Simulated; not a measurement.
## Run report: Zn₃H₆O₆ (charge −1), geometry relaxation (part 1 of 2)

- system: Zn₃H₆O₆, charge −1, multiplicity 2
- method: UKS r2SCAN-D4/def2-SVP

The geometry: r2SCAN-D4/def2-SVP start. Figures and captions count atoms from 1; the log counts them from 0 in places.

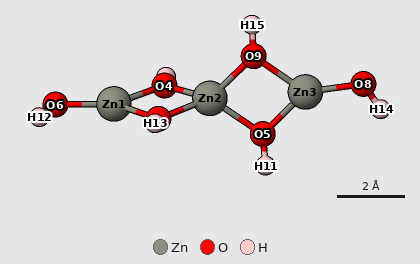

*The input geometry (ball-and-stick view, seen at a tilt; atoms are numbered from 1 in the order of the input). Sticks mark near contacts.*

Bond lengths as drawn: H–O 0.96 to 0.97 Å and O–Zn 1.79 to 1.95 Å.

**Results in brief**

```tsv
quantity	value
outcome	converged
total energy	−157607.6684 eV
mean-field energy	−157607.5606 eV
dispersion energy	−0.1079 eV
⟨S²⟩	0.751
HOMO (either spin)	1.96 eV
LUMO (either spin)	2.50 eV
largest force (length of the vector) at the end	0.017 eV/Å
hardware	2 CPU threads and a GPU, shared host
wall time	45 s (CPU time 53 s)
peak memory	0.92 GiB
```

**Notes**

The highest filled orbital lies above zero: either the extra electron isn't bound at this level, or the self-interaction error of the functional lifts the level.

**The input**
```yaml
crystal:
  periodic: [false, false, false]
  atoms:
    - {symbol: Zn, position_ang: [-0.309058, 1.874820, -2.216781]}
    - {symbol: Zn, position_ang: [0.064921, 0.012925, 0.000586]}
    - {symbol: Zn, position_ang: [0.386039, -1.809456, 2.256699]}
    - {symbol: O, position_ang: [1.123345, 0.976865, -1.311056]}
    - {symbol: O, position_ang: [0.130932, -1.903648, 0.351120]}
    - {symbol: O, position_ang: [-0.402511, 3.045280, -3.572468]}
    - {symbol: O, position_ang: [-1.388177, 0.882327, -0.968441]}
    - {symbol: O, position_ang: [0.587078, -2.820438, 3.724357]}
    - {symbol: O, position_ang: [0.340442, 0.080798, 1.924408]}
    - {symbol: H, position_ang: [2.054734, 0.936116, -1.543302]}
    - {symbol: H, position_ang: [-0.211761, -2.631054, -0.175830]}
    - {symbol: H, position_ang: [-1.314238, 3.274587, -3.790745]}
    - {symbol: H, position_ang: [-2.292538, 1.052981, -0.690547]}
    - {symbol: H, position_ang: [0.582631, -3.763205, 3.517836]}
    - {symbol: H, position_ang: [0.648161, 0.791102, 2.494174]}
basis:
  gaussian: {orbitals: def2-SVP}
total_charge: -1
magnetization: {spin_polarized: true, initial_magnetization: 1}
hamiltonian: {xc: r2scan, dispersion: d4}
scf: {lower_state_search: "off"}
output: {orbitals: {seedname: orbitals}}
relax: {f_tol: 0.03, max_steps: 70}
```

Run as:
```bash
dft run in.yaml --threads 2 --pin off --events-out ev --progress --plain --max-ram 32768MiB --backend cuda --devices 0, --max-vram 18GiB
```

**The program's output**
```
Functional definition: r2SCAN
  name "r2SCAN"
  cite "Furness, Kaplan, Ning, Perdew & Sun, J. Phys. Chem. Lett. 11, 8208 (2020) doi:10.1021/acs.jpclett.0c02405"
  cite "Furness, Kaplan, Ning, Perdew & Sun, J. Phys. Chem. Lett. 11, 9248 (2020) doi:10.1021/acs.jpclett.0c03077"
  parent r2scan
  parameter k0 = 0.174
  parameter k1 = 0.065
  parameter a1 = 4.9479
  exchange = r2scan_x(k0 = k0, k1 = k1, a1 = a1)
  correlation = r2scan_c
these checks for a lower state are left out or cut short: stability, starts, cluster_reference, orbital_swaps, neighbouring_geometries, increment
2280 factors; their error is unknown
mean field evaluation 1: about -157585.9210 eV, gradient 8.1e1 eV
mean field evaluation 2: about -157504.9259 eV, gradient 1.7e2 eV
mean field evaluation 4: about -157606.9476 eV, gradient 1.2e1 eV
mean field evaluation 8: about -157607.4589 eV, gradient 2.5e-1 eV
mean field evaluation 16: about -157607.3620 eV, gradient 1.5e-3 eV
mean field -157607.36203038 eV, -5791.9637245097 hartree, gradient 5.9e-6 eV, S^2 0.750879; 0 other end points of the search recorded, 0 dependent functions left out
the calculation of the forces begins
reference -157607.36207073 eV, -5791.9637259924 hartree; 73, 72 occupied and 134, 135 virtual orbitals, 2280 factors
relax step   1: F+E_penalty+E_count = -157607.46894263 eV  Δ(F+E_penalty+E_count) = +0.000e0 eV  max|allowed force component| = 7.628e-1 eV/Å  Δτ_max = 0.0000 Å  (20 SCF iters, accepted)
these checks for a lower state are left out or cut short: stability, starts, cluster_reference, orbital_swaps, neighbouring_geometries, increment
2280 factors; their error is unknown
mean field -157607.40709497 eV, -5791.9653806025 hartree, gradient 9.8e-7 eV, S^2 0.750915; 0 other end points of the search recorded, 0 dependent functions left out
the calculation of the forces begins
reference -157607.40713535 eV, -5791.9653820864 hartree; 73, 72 occupied and 134, 135 virtual orbitals, 2280 factors
relax step   2: F+E_penalty+E_count = -157607.51346700 eV  Δ(F+E_penalty+E_count) = -4.452e-2 eV  max|allowed force component| = 4.752e-1 eV/Å  Δτ_max = 0.0213 Å  (22 SCF iters, accepted)
these checks for a lower state are left out or cut short: stability, starts, cluster_reference, orbital_swaps, neighbouring_geometries, increment
2280 factors; their error is unknown
mean field evaluation 32: about -157607.3929 eV, gradient 5.4e0 eV
mean field -157607.45294546 eV, -5791.9670655772 hartree, gradient 3.2e-6 eV, S^2 0.750976; 0 other end points of the search recorded, 0 dependent functions left out
the calculation of the forces begins
reference -157607.45298582 eV, -5791.9670670603 hartree; 73, 72 occupied and 134, 135 virtual orbitals, 2280 factors
relax step   3: F+E_penalty+E_count = -157607.55850756 eV  Δ(F+E_penalty+E_count) = -4.504e-2 eV  max|allowed force component| = 3.820e-1 eV/Å  Δτ_max = 0.0557 Å  (21 SCF iters, accepted)
these checks for a lower state are left out or cut short: stability, starts, cluster_reference, orbital_swaps, neighbouring_geometries, increment
2280 factors; their error is unknown
mean field -157607.52465028 eV, -5791.9697006805 hartree, gradient 2.3e-6 eV, S^2 0.750990; 0 other end points of the search recorded, 0 dependent functions left out
the calculation of the forces begins
reference -157607.52469066 eV, -5791.9697021646 hartree; 73, 72 occupied and 134, 135 virtual orbitals, 2280 factors
relax step   4: F+E_penalty+E_count = -157607.63155405 eV  Δ(F+E_penalty+E_count) = -7.305e-2 eV  max|allowed force component| = 1.625e-1 eV/Å  Δτ_max = 0.2000 Å  (26 SCF iters, accepted)
these checks for a lower state are left out or cut short: stability, starts, cluster_reference, orbital_swaps, neighbouring_geometries, increment
2280 factors; their error is unknown
mean field -157607.55574837 eV, -5791.9708435144 hartree, gradient 2.3e-6 eV, S^2 0.750927; 0 other end points of the search recorded, 0 dependent functions left out
the calculation of the forces begins
reference -157607.55578880 eV, -5791.9708450002 hartree; 73, 72 occupied and 134, 135 virtual orbitals, 2280 factors
relax step   5: F+E_penalty+E_count = -157607.66339486 eV  Δ(F+E_penalty+E_count) = -3.184e-2 eV  max|allowed force component| = 5.697e-2 eV/Å  Δτ_max = 0.1474 Å  (26 SCF iters, accepted)
these checks for a lower state are left out or cut short: stability, starts, cluster_reference, orbital_swaps, neighbouring_geometries, increment
2280 factors; their error is unknown
mean field -157607.55904823 eV, -5791.9709647821 hartree, gradient 1.1e-6 eV, S^2 0.750932; 0 other end points of the search recorded, 0 dependent functions left out
the calculation of the forces begins
reference -157607.55908866 eV, -5791.9709662677 hartree; 73, 72 occupied and 134, 135 virtual orbitals, 2280 factors
relax step   6: F+E_penalty+E_count = -157607.66696985 eV  Δ(F+E_penalty+E_count) = -3.575e-3 eV  max|allowed force component| = 3.608e-2 eV/Å  Δτ_max = 0.0553 Å  (21 SCF iters, accepted)
these checks for a lower state are left out or cut short: stability, starts, cluster_reference, orbital_swaps, neighbouring_geometries, increment
2280 factors; their error is unknown
mean field evaluation 64: about -157607.5598 eV, gradient 8.4e-2 eV
mean field -157607.55985338 eV, -5791.9709943707 hartree, gradient 2.4e-6 eV, S^2 0.750930; 0 other end points of the search recorded, 0 dependent functions left out
the calculation of the forces begins
reference -157607.55989384 eV, -5791.9709958576 hartree; 73, 72 occupied and 134, 135 virtual orbitals, 2280 factors
relax step   7: F+E_penalty+E_count = -157607.66770279 eV  Δ(F+E_penalty+E_count) = -7.329e-4 eV  max|allowed force component| = 3.508e-2 eV/Å  Δτ_max = 0.0308 Å  (21 SCF iters, accepted)
these checks for a lower state are left out or cut short: stability, starts, cluster_reference, orbital_swaps, neighbouring_geometries, increment
2280 factors; their error is unknown
mean field -157607.56021398 eV, -5791.9710076224 hartree, gradient 2.7e-6 eV, S^2 0.750929; 0 other end points of the search recorded, 0 dependent functions left out
the calculation of the forces begins
reference -157607.56025442 eV, -5791.9710091086 hartree; 73, 72 occupied and 134, 135 virtual orbitals, 2280 factors
relax step   8: F+E_penalty+E_count = -157607.66808319 eV  Δ(F+E_penalty+E_count) = -3.804e-4 eV  max|allowed force component| = 1.797e-2 eV/Å  Δτ_max = 0.0233 Å  (21 SCF iters, accepted)
these checks for a lower state are left out or cut short: stability, starts, cluster_reference, orbital_swaps, neighbouring_geometries, increment
2280 factors; their error is unknown
mean field -157607.56030896 eV, -5791.9710111130 hartree, gradient 1.5e-6 eV, S^2 0.750925; 0 other end points of the search recorded, 0 dependent functions left out
the calculation of the forces begins
reference -157607.56034938 eV, -5791.9710125985 hartree; 73, 72 occupied and 134, 135 virtual orbitals, 2280 factors
relax step   9: F+E_penalty+E_count = -157607.66816542 eV  Δ(F+E_penalty+E_count) = -8.223e-5 eV  max|allowed force component| = 6.064e-2 eV/Å  Δτ_max = 0.0379 Å  (21 SCF iters, accepted)
these checks for a lower state are left out or cut short: stability, starts, cluster_reference, orbital_swaps, neighbouring_geometries, increment
2280 factors; their error is unknown
mean field -157607.56053521 eV, -5791.9710194275 hartree, gradient 2.2e-6 eV, S^2 0.750924; 0 other end points of the search recorded, 0 dependent functions left out
the calculation of the forces begins
reference -157607.56057562 eV, -5791.9710209126 hartree; 73, 72 occupied and 134, 135 virtual orbitals, 2280 factors
relax step  10: F+E_penalty+E_count = -157607.66840696 eV  Δ(F+E_penalty+E_count) = -2.415e-4 eV  max|allowed force component| = 1.241e-2 eV/Å  Δτ_max = 0.0138 Å  (16 SCF iters, accepted)
```

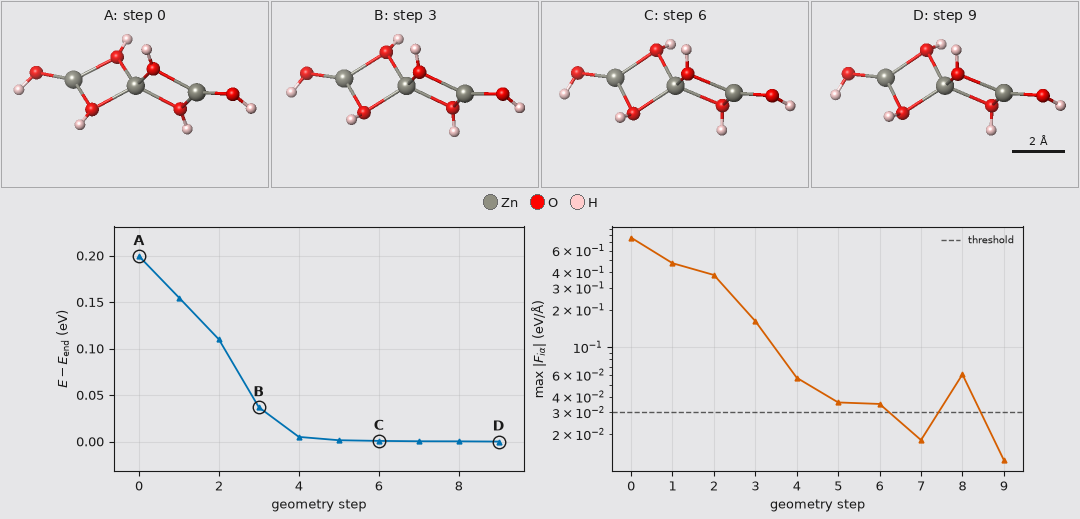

*Frames of the relaxation (ball-and-stick view, seen at a tilt) above the curves, on which the letters mark them (the first geometry is step 0 here and step 1 in the log).*

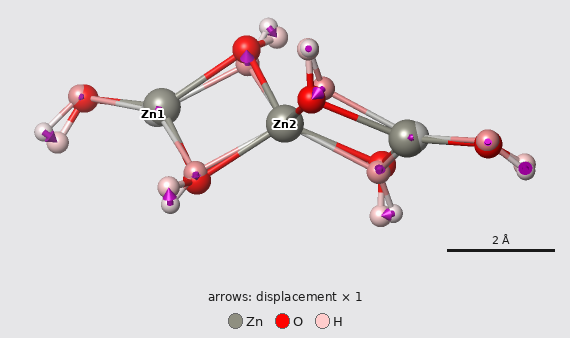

*Start (faint) and end (solid) with the displacements as pink arrows, at true length (ball-and-stick view, seen at a tilt). The two geometries are laid on each other by the best rigid fit.*

O9 moves most after the best rigid fit: 0.37 Å. Largest moves by element: O 0.37 Å, H 0.36 Å, Zn 0.13 Å. Distances before and after: Zn2–O4 1.942 → 1.990 Å, Zn3–O5 1.925 → 1.973 Å, Zn1–O7 1.926 → 1.971 Å, Zn1–O6 1.793 → 1.834 Å. Among the angles that change: Zn2–O7–H13 129.5° → 112.0°, Zn2–O5–H11 129.3° → 112.4°, Zn2–O4–H10 132.1° → 115.5°. Over 9 geometry steps the energy falls by 0.199 eV. The largest force component goes from 0.76 to 0.012 eV/Å. (Atoms are counted from 1 in the order of the input.)

```
Total energy: -157607.66844737 eV, -5791.9749851263 hartree
Atom 0 at    -0.225810     1.851487    -2.126401 Å, force    -0.002428     0.003008    -0.003428 eV/Å
Atom 1 at     0.037909     0.044484     0.031353 Å, force     0.000122     0.002499     0.003483 eV/Å
Atom 2 at     0.315328    -1.731645     2.212637 Å, force     0.001481    -0.007020    -0.001307 eV/Å
Atom 3 at     1.261090     1.178691    -1.053398 Å, force    -0.006634     0.004857     0.005593 eV/Å
Atom 4 at     0.321675    -1.912926     0.248141 Å, force     0.008480     0.005690     0.007102 eV/Å
Atom 5 at    -0.388583     2.952096    -3.584506 Å, force     0.009261    -0.006502     0.008916 eV/Å
Atom 6 at    -1.471905     0.775407    -1.042000 Å, force     0.003441    -0.003904    -0.006589 eV/Å
Atom 7 at     0.580363    -2.873270     3.623179 Å, force    -0.001445     0.012405     0.000609 eV/Å
Atom 8 at     0.000737     0.184842     2.017468 Å, force     0.009769     0.010902     0.006840 eV/Å
Atom 9 at     1.965825     0.703225    -1.524413 Å, force     0.007511    -0.002458    -0.006454 eV/Å
Atom 10 at    -0.406641    -2.436940    -0.128943 Å, force    -0.009351    -0.005800    -0.004177 eV/Å
Atom 11 at    -1.328282     2.939852    -3.819937 Å, force    -0.007333     0.000742    -0.003483 eV/Å
Atom 12 at    -2.099416     1.277430    -0.492991 Å, force    -0.004368     0.005148     0.003331 eV/Å
Atom 13 at     0.778710    -3.736340     3.230343 Å, force     0.001482    -0.008661    -0.002731 eV/Å
Atom 14 at     0.659000     0.783606     2.409479 Å, force    -0.009988    -0.010907    -0.007703 eV/Å
Dipole moment:    -0.186036    -0.180017    -0.125503 e Å
Checks for a lower state left out: stability, starts, cluster_reference, orbital_swaps, neighbouring_geometries, increment
```

Hardware used: one NVIDIA H100 GPU, with 2 threads of AMD EPYC 7R13. The machine and GPU were shared with other jobs. The program was a development build.
